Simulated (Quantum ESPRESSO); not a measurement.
# Se: zone-centre modes as displacements

Selenium (Se) in the trigonal space group P3₁21, with a = 3.947 Å and c = 5.117 Å. The arrows show how the atoms move in two of the vibrations at the zone centre; half a period later all arrows turn round. Modes computed with LDA in Quantum ESPRESSO (a plane-wave cutoff of 544 eV and 6 × 6 × 4 k-points), at the computed lattice constants.

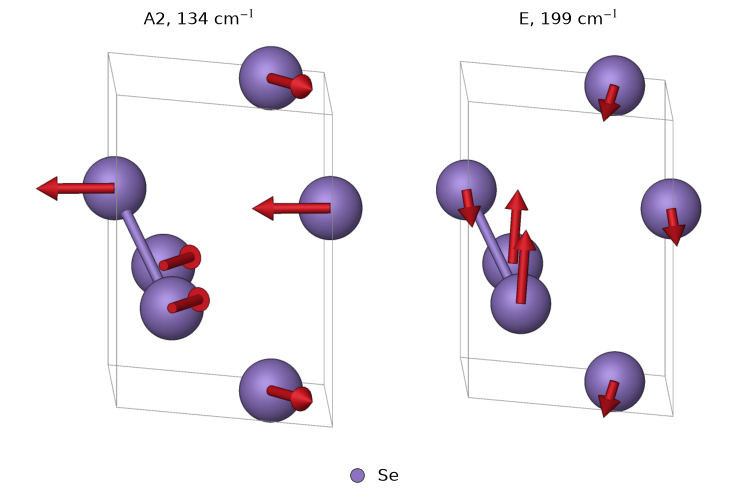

The A2 mode at 134 cm⁻¹. It absorbs infrared light. The E mode at 199 cm⁻¹ is twofold, so the motion can also point elsewhere.

Wall times in the study that this comes from, which may hold more runs than are used here (LDA, Se, 3 atoms, k-mesh 6×6×4, cutoff 40 Ry), on shared hosts:

| program | run | hardware | wall time |
| --- | --- | --- | --- |
| Quantum ESPRESSO's pw.x | SCF | 8 MPI ranks of Arm Neoverse V2 | 2.5 s |
| Quantum ESPRESSO's ph.x | phonons by linear response | 8 MPI ranks of Arm Neoverse V2 | 71 s |
| Quantum ESPRESSO's dynmat.x | zone-centre modes, IR and Raman | 1 thread of Arm Neoverse V2 | 0.51 s |

Each time is that of one step. Some steps read the files of earlier runs, which need not all be listed here.

[This study's Quantum ESPRESSO runs used version 7.5.]
